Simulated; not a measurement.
# Electron bands of HfTe₂

A single layer of HfTe₂ with a hexagonal cell, 3.5 Å from its lowest to its highest nuclei, a = 3.976 Å in the plane. The plot shows bands computed with PBE (a plane-wave cutoff of 420 eV and 8 × 8 × 1 k-points). Zero is the Fermi level.

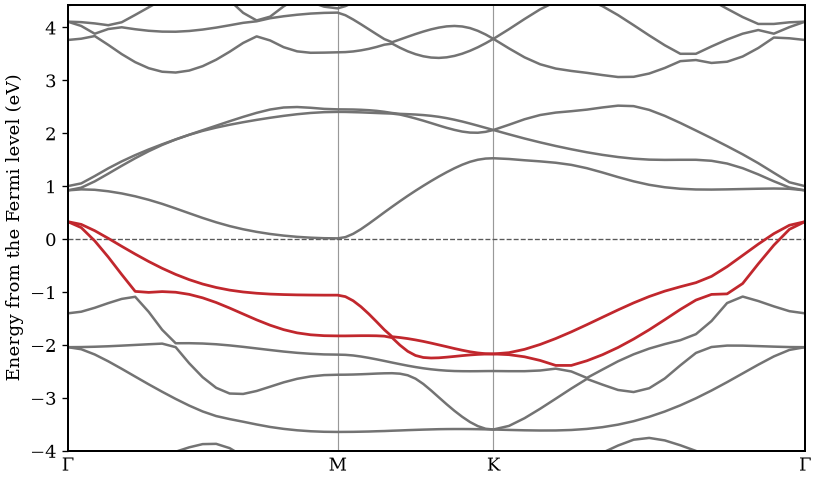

Two bands cross the Fermi level on these lines, so there is no gap. The lowest of them runs from −2.39 eV between K and Γ (about 20 % of the way from K) to 0.33 eV at Γ. Another, higher up, runs from −2.17 eV at K to 0.33 eV at Γ. Spin–orbit coupling is left out.

The run (SCF and bands, PBE, HfTe2, 3 atoms, k-mesh 8×8×1, cutoff 420 eV) took 4.1 s on 4 threads of Arm Neoverse V2, shared host.
